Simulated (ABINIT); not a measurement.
# MgO (Fm-3m): making up for missing bands

Wanted: gap and time of MgO (Fm-3m) with truncated and completed band sums.

Program: ABINIT 10.8.3. Level of theory: PBE and many-body steps on it, plane waves. Results are calculated unless marked as measured.

### Step 1. Starting point

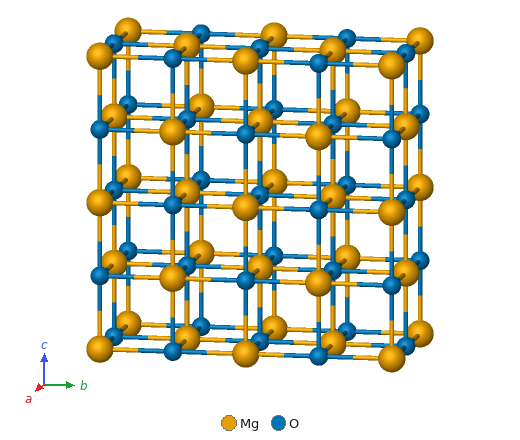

Start, viewed slightly off an axis; magnesium orange, oxygen blue. 1×2×2 cells are drawn. This picture shows the conventional cell, with its axes. Some periodic images of atoms are drawn too.

Structure file:

```cif
data_structure
_symmetry_space_group_name_H-M 'Fm-3m'
_symmetry_Int_Tables_number 225
_cell_length_a 4.1940
_cell_length_b 4.1940
_cell_length_c 4.1940
_cell_angle_alpha 90.000
_cell_angle_beta 90.000
_cell_angle_gamma 90.000
_cell_volume 73.77
loop_
_atom_site_label
_atom_site_type_symbol
_atom_site_symmetry_multiplicity
_atom_site_Wyckoff_symbol
_atom_site_fract_x
_atom_site_fract_y
_atom_site_fract_z
_atom_site_occupancy
Mg1 Mg 4 a 0.00000 0.00000 0.00000 1
O1 O 4 b 0.50000 0.00000 0.00000 1
```

The cell and positions are those that the Materials Project relaxed with its own functionals (PBE, PBE+U or r2SCAN), kept fixed.

### Step 2. Empty states on the mesh, 6×6×6 mesh, 92 bands

This step: ABINIT 10.8.3; DFT, PBE, plane waves, norm-conserving pseudopotentials.

The sums over transitions need many empty states on a uniform mesh; this step solves for them.

run.abi reads:

```
acell 3*1.0 Angstrom
rprim 
  -0.000000000000 2.097001392700 2.097001392700
  2.097001392700 -0.000000000000 2.097001392700
  2.097001392700 2.097001392700 -0.000000000000
ntypat 2
znucl 12 8
natom 2
typat 1 2
xred 
  0.000000000000 0.000000000000 0.000000000000
  0.500000000000 0.500000000000 0.500000000000
pp_dirpath "pseudos"
pseudos "Mg.upf, O.upf"
ecut 38
ngkpt 6 6 6
nshiftk 1
shiftk 0 0 0
kptopt 1
chksymbreak 0
irdden 1
istwfk *1
nband 92
prtvol 0
optdriver 6
gwr_task "HDIAGO"
paral_kgb 0
occopt 1
indata_prefix "in"
outdata_prefix "out"
tmpdata_prefix "tmp"
```

On the command line:

```sh
OMP_NUM_THREADS=1 mpirun -n 4 abinit run.abi > log
```

Log:

```text
.Version 10.8.3 of ABINIT. v10.8.2 released Aug 2026.

 Symmetries : space group Fm -3 m (#225); Bravais cF (face-center cubic)
[... echo of the input left out ...]
== DATASET  1 ==================================================================
-   mpi_nproc: 4, omp_nthreads: 1 (-1 if OMP is not activated)

--- !DatasetInfo
iteration_state: {dtset: 1, }
dimensions: {natom: 2, nkpt: 16, mband: 92, nsppol: 1, nspinor: 1, nspden: 1, mpw: 1411, }
cutoff_energies: {ecut:  38.0, pawecutdg:  -1.0, }
[...]
Direct band gap semiconductor
 Fundamental gap:     4.895 (eV)
   VBM:     4.841 (eV) at k: [ 0.0000E+00,  0.0000E+00,  0.0000E+00]
   CBM:     9.736 (eV) at k: [ 0.0000E+00,  0.0000E+00,  0.0000E+00]
 Direct gap:         4.895 (eV) at k: [ 0.0000E+00,  0.0000E+00,  0.0000E+00]

== END DATASET(S) ==============================================================
================================================================================

 -outvars: echo values of variables after computation  --------
           etotal      0.0000000000E+00
            nband          92
             nkpt          16
          spgroup         225
 [... the other variables as echoed above ...]

 Calculation completed.
```

Run time: 11 s. Hardware: 4 MPI ranks of Arm Neoverse V1, shared host; peak memory 0.69 GiB.

This step gave:

```
gap                                                           : 4.895 eV
k of the valence top                                          : 0, 0, 0
k of the conduction bottom                                    : 0, 0, 0
least direct gap                                              : 4.895 eV
k points computed                                             : 16
lowest point of the top converged band, above the valence top : 135.4118 eV
```

On this mesh the gap is 4.895 eV.

The density comes from a self-consistent run that is not shown.

### Step 3. Screening, 6×6×6 mesh, 84 bands, screening to 228.6 eV

The RPA dielectric matrix is built and inverted for each q.

This step: RPA screening on PBE, plane waves, norm-conserving pseudopotentials.

Edit run.abi of step 2 so:

```diff
@@ -20,10 +20,11 @@
 chksymbreak 0
-irdden 1
 istwfk *1
-nband 92
-prtvol 0
-optdriver 6
-gwr_task "HDIAGO"
-paral_kgb 0
 occopt 1
+irdwfk 1
+optdriver 3
+nband 84
+ecuteps 8.4
+inclvkb 2
+awtr 1
+symchi 1
 indata_prefix "in"
```

Log:

```text
.Version 10.8.3 of ABINIT. v10.8.2 released Aug 2026.

 Symmetries : space group Fm -3 m (#225); Bravais cF (face-center cubic)
[... echo of the input left out ...]
== DATASET  1 ==================================================================
-   mpi_nproc: 4, omp_nthreads: 1 (-1 if OMP is not activated)

--- !DatasetInfo
iteration_state: {dtset: 1, }
dimensions: {natom: 2, nkpt: 16, mband: 84, nsppol: 1, nspinor: 1, nspden: 1, mpw: 1411, }
cutoff_energies: {ecut:  38.0, pawecutdg:  -1.0, }
electrons: {nelect:   1.60000000E+01, charge:   0.00000000E+00, occopt:   1.00000000E+00, tsmear:   1.00000000E-02, }

 SCREENING: Calculation of the susceptibility and dielectric matrices

 Based on a program developped by R.W. Godby, V. Olevano, G. Onida, and L. Reining.
 Incorporated in ABINIT by V. Olevano, G.-M. Rignanese, and M. Torrent.
.Using double precision arithmetic ; gwpc =  8

[... cell and pseudopotentials left out ...]
--------------------------------------------------------------------------------

 ==== K-mesh for the wavefunctions ====
 Number of points in the irreducible wedge :    16
[... list of points left out ...]
 Together with 48 symmetry operations and time-reversal symmetry
 yields   216 points in the full Brillouin Zone.

 ==== Q-mesh for the screening function ====
 Number of points in the irreducible wedge :    16
[... list of points left out ...]
 Together with 48 symmetry operations and time-reversal symmetry
 yields   216 points in the full Brillouin Zone.

 setmesh: FFT mesh size selected  =    24x   24x   24
          total number of points  =        13824

 vcoul_init : cutoff-mode = AUXILIARY_FUNCTION
 q-points for optical limit:   1
     1)      0.000010    0.000020    0.000030

- screening: taking advantage of time-reversal symmetry
- Maximum band index for partially occupied states nbvw = 8
- Remaining bands to be divided among processors   nbcw = 76
- Number of bands treated by each node ~19

 Number of electrons calculated from density =   16.0000; Expected =   16.0000
 average of density, n =  0.128557
 r_s =    1.2291
 omega_plasma =   34.5863 [eV]

 calculating chi0 at frequencies [eV] :
  1    0.000000E+00    0.000000E+00
  2    0.000000E+00    3.458631E+01

--------------------------------------------------------------------------------
  q-point number  1        q = ( 0.000000, 0.000000, 0.000000) [r.l.u.]
--------------------------------------------------------------------------------
[... chi0 elements left out ...]
 For q-point:  0.000010 0.000020 0.000030
  dielectric constant =   3.0169
  dielectric constant without local fields =   3.2347

  Average fulfillment of the sum rule on Im[epsilon] for q-point    1 :     68.35  [%]
[... wings left out ...]
  q-point number  2        q = ( 0.166667, 0.000000, 0.000000) [r.l.u.]
--------------------------------------------------------------------------------
[... chi0 elements left out ...]
  Average fulfillment of the sum rule on Im[epsilon] for q-point    2 :     83.67  [%]

 [... 14 further q-points ...]
```

Elapsed: 58 s, on 4 MPI ranks; peak memory 0.73 GiB; 3.9 min of CPU time.

Numbers from this step:

| Quantity | Value |
| --- | --- |
| ε∞ with local fields, on this mesh, along the program's q direction | 3.017 |
| the same without local fields | 3.235 |
| plasma frequency | 34.59 eV |
| plane waves in the screening matrix | 137 |

Local fields lower ε∞ by 7 %.

### Step 4. 84 bands

The self-energy is evaluated for the states that the input lists, and the levels follow from it, in one-shot runs by the linearised quasiparticle equation.

This step: G0W0 on PBE, plane waves, norm-conserving pseudopotentials.

Edit run.abi of step 3 so:

```diff
@@ -23,8 +23,15 @@
 irdwfk 1
-optdriver 3
+optdriver 4
 nband 84
+gwcalctyp 0
+ecutsigx 38
+symsigma 1
+nkptgw 1
+kptgw 
+  0.0000000000 0.0000000000 0.0000000000
+bdgw 
+  6 12
 ecuteps 8.4
-inclvkb 2
-awtr 1
-symchi 1
+irdscr 1
+ppmodel 1
 indata_prefix "in"
```

Log:

```text
.Version 10.8.3 of ABINIT. v10.8.2 released Aug 2026.

 Symmetries : space group Fm -3 m (#225); Bravais cF (face-center cubic)
[... echo of the input left out ...]
== DATASET  1 ==================================================================
-   mpi_nproc: 4, omp_nthreads: 1 (-1 if OMP is not activated)

--- !DatasetInfo
iteration_state: {dtset: 1, }
dimensions: {natom: 2, nkpt: 16, mband: 84, nsppol: 1, nspinor: 1, nspden: 1, mpw: 1411, }
cutoff_energies: {ecut:  38.0, pawecutdg:  -1.0, }
electrons: {nelect:   1.60000000E+01, charge:   0.00000000E+00, occopt:   1.00000000E+00, tsmear:   1.00000000E-02, }

 SIGMA: Calculation of the GW corrections

 Based on a program developped by R.W. Godby, V. Olevano, G. Onida, and L. Reining.
 Incorporated in ABINIT by V. Olevano, G.-M. Rignanese, and M. Torrent.
.Using double precision arithmetic ; gwpc =  8

[... cell and pseudopotentials left out ...]
--------------------------------------------------------------------------------

 ==== K-mesh for the wavefunctions ====
 Number of points in the irreducible wedge :    16
[... list of points left out ...]
 Together with 48 symmetry operations and time-reversal symmetry
 yields   216 points in the full Brillouin Zone.

 ==== Q-mesh for screening function ====
 Number of points in the irreducible wedge :    16
[... list of points left out ...]
 Together with 48 symmetry operations and time-reversal symmetry
 yields   216 points in the full Brillouin Zone.

 vcoul_init : cutoff-mode = AUXILIARY_FUNCTION
 q-points for optical limit:   1
     1)      0.000010    0.000020    0.000030
 setmesh: FFT mesh size selected  =    32x   32x   32
          total number of points  =        32768

 Number of electrons calculated from density =   16.0000; Expected =   16.0000
 average of density, n =  0.128557
 r_s =    1.2291
 omega_plasma =   34.5863 [eV]

 === KS Band Gaps ===
  >>>> For spin  1
   Minimum direct gap =   4.8948 [eV], located at k-point      :   0.0000  0.0000  0.0000
   Fundamental gap    =   4.8948 [eV], Top of valence bands at :   0.0000  0.0000  0.0000
                                       Bottom of conduction at :   0.0000  0.0000  0.0000
 SIGMA fundamental parameters:
 PLASMON POLE MODEL  1
 number of plane-waves for SigmaX                 1411
 number of plane-waves for SigmaC and W            137
 number of plane-waves for wavefunctions          1411
 number of bands                                    84
 number of independent spin polarizations            1
 number of spinorial components                      1
 number of k-points in IBZ                          16
 number of q-points in IBZ                          16
 number of symmetry operations                      48
 number of k-points in BZ                          216
 number of q-points in BZ                          216
 number of frequencies for dSigma/dE                 9
 frequency step for dSigma/dE [eV]                0.25
 number of omega for Sigma on real axis              0
 max omega for Sigma on real axis  [eV]           0.00
 zcut for avoiding poles [eV]                     0.10

 EPSILON^-1 parameters (SCR file):
 dimension of the eps^-1 matrix on file            137
 dimension of the eps^-1 matrix used               137
 number of plane-waves for wavefunctions          1411
 number of bands                                    84
 number of q-points in IBZ                          16
 number of frequencies                               2
 number of real frequencies                          1
 number of imag frequencies                          1

 matrix elements of self-energy operator (all in [eV])

 Perturbative Calculation

--- !SelfEnergy_ee
iteration_state: {dtset: 1, }
kpoint     : [   0.000,    0.000,    0.000, ]
spin       : 1
KS_gap     :    4.895
QP_gap     :    7.184
Delta_QP_KS:    2.289
data: !SigmaeeData |
     Band     E0 <VxcDFT>   SigX SigC(E0)      Z dSigC/dE  Sig(E)    E-E0       E
        6   4.841 -20.153 -25.631   3.832   0.808  -0.237 -21.484  -1.331   3.510
        7   4.841 -20.153 -25.631   3.832   0.808  -0.237 -21.484  -1.331   3.510
        8   4.841 -20.153 -25.631   3.832   0.808  -0.237 -21.484  -1.331   3.510
        9   9.736 -13.562  -8.944  -3.497   0.856  -0.169 -12.603   0.959  10.694
       10  20.877  -9.643  -3.728  -4.598   0.864  -0.157  -8.505   1.138  22.015
       11  20.877  -9.643  -3.728  -4.598   0.864  -0.157  -8.505   1.138  22.015
       12  20.877  -9.643  -3.728  -4.598   0.864  -0.157  -8.505   1.138  22.015

== END DATASET(S) ==============================================================
================================================================================

 -outvars: echo values of variables after computation  --------
           etotal      0.0000000000E+00
            nband          84
             nkpt          16
          spgroup         225
 [... the other variables as echoed above ...]

 Calculation completed.
```

The job ended after 4.6 s (4 MPI ranks; peak memory 0.53 GiB).

This step gave:

```yaml
g0w0_gap_on_the_points_computed: 7.184 eV
starting_gap_on_the_mesh: 4.895 eV
k_of_the_valence_top: 0, 0, 0
k_of_the_conduction_bottom: 0, 0, 0
z_at_the_valence_top: 0.808
z_at_the_conduction_bottom: 0.856
least_direct_g0w0_gap_on_the_computed_points: 7.184 eV
```

The gap on the mesh goes from 4.89 eV to 7.18 eV, a correction of +2.29 eV.

### Step 5. Screening, 6×6×6 mesh, 16 bands, screening to 228.6 eV

This step: RPA screening on PBE, plane waves, norm-conserving pseudopotentials.

Edit run.abi of step 4 so:

```diff
@@ -23,15 +23,8 @@
 irdwfk 1
-optdriver 4
-nband 84
-gwcalctyp 0
-ecutsigx 38
-symsigma 1
-nkptgw 1
-kptgw 
-  0.0000000000 0.0000000000 0.0000000000
-bdgw 
-  6 12
+optdriver 3
+nband 16
 ecuteps 8.4
-irdscr 1
-ppmodel 1
+inclvkb 2
+awtr 1
+symchi 1
 indata_prefix "in"
```

Log:

```text
.Version 10.8.3 of ABINIT. v10.8.2 released Aug 2026.

 Symmetries : space group Fm -3 m (#225); Bravais cF (face-center cubic)
[... echo of the input left out ...]
== DATASET  1 ==================================================================
-   mpi_nproc: 4, omp_nthreads: 1 (-1 if OMP is not activated)

--- !DatasetInfo
iteration_state: {dtset: 1, }
dimensions: {natom: 2, nkpt: 16, mband: 16, nsppol: 1, nspinor: 1, nspden: 1, mpw: 1411, }
cutoff_energies: {ecut:  38.0, pawecutdg:  -1.0, }
electrons: {nelect:   1.60000000E+01, charge:   0.00000000E+00, occopt:   1.00000000E+00, tsmear:   1.00000000E-02, }

 SCREENING: Calculation of the susceptibility and dielectric matrices

 Based on a program developped by R.W. Godby, V. Olevano, G. Onida, and L. Reining.
 Incorporated in ABINIT by V. Olevano, G.-M. Rignanese, and M. Torrent.
.Using double precision arithmetic ; gwpc =  8

[... cell and pseudopotentials left out ...]
--------------------------------------------------------------------------------

 ==== K-mesh for the wavefunctions ====
 Number of points in the irreducible wedge :    16
[... list of points left out ...]
 Together with 48 symmetry operations and time-reversal symmetry
 yields   216 points in the full Brillouin Zone.

 ==== Q-mesh for the screening function ====
 Number of points in the irreducible wedge :    16
[... list of points left out ...]
 Together with 48 symmetry operations and time-reversal symmetry
 yields   216 points in the full Brillouin Zone.

 setmesh: FFT mesh size selected  =    24x   24x   24
          total number of points  =        13824

 vcoul_init : cutoff-mode = AUXILIARY_FUNCTION
 q-points for optical limit:   1
     1)      0.000010    0.000020    0.000030

- screening: taking advantage of time-reversal symmetry
- Maximum band index for partially occupied states nbvw = 8
- Remaining bands to be divided among processors   nbcw = 8
- Number of bands treated by each node ~2

 Number of electrons calculated from density =   16.0000; Expected =   16.0000
 average of density, n =  0.128557
 r_s =    1.2291
 omega_plasma =   34.5863 [eV]

 calculating chi0 at frequencies [eV] :
  1    0.000000E+00    0.000000E+00
  2    0.000000E+00    3.458631E+01

--------------------------------------------------------------------------------
  q-point number  1        q = ( 0.000000, 0.000000, 0.000000) [r.l.u.]
--------------------------------------------------------------------------------
[... chi0 elements left out ...]
 For q-point:  0.000010 0.000020 0.000030
  dielectric constant =   2.9420
  dielectric constant without local fields =   3.1225

  Average fulfillment of the sum rule on Im[epsilon] for q-point    1 :     11.07  [%]
[... wings left out ...]
  q-point number  2        q = ( 0.166667, 0.000000, 0.000000) [r.l.u.]
--------------------------------------------------------------------------------
[... chi0 elements left out ...]
  Average fulfillment of the sum rule on Im[epsilon] for q-point    2 :     34.45  [%]

 [... 14 further q-points ...]
```

Wall time 8.1 s (4 MPI ranks); peak memory 0.46 GiB; 32 s of CPU time.

Numbers from this step:

```
ε∞ with local fields, on this mesh, along the program's q direction : 2.942
the same without local fields                                       : 3.123
plasma frequency                                                    : 34.59 eV
plane waves in the screening matrix                                 : 137
```

[end of part 1 of 2]

[Paths, hosts, dates, memory and timing lines, banners, echoed tables and standing remarks are left out of the program output.]

[Logs are printed without paths, hosts, clocks, repeated set-up lines and the standing remarks that a program may print on its own settings, such as how far it seeks lower states.]

[Runs of the session that timed out or met a known fault of the program may be left out.]

[Hosts, paths, dates, database ids (printed as entryN), source tags and the programs' standing remarks are cut or masked in the printed files.]

[G0W0 gaps are taken among the corrected bands and points alone; a level outside them can change the order at an edge.]

[Where the unnamed code stands beside ABINIT at settings called matched, ABINIT's density can come from a denser mesh and the files from another edition; pairs whose starting gaps differed by over 0.03 eV were left out, so agreement reads better than it is.]
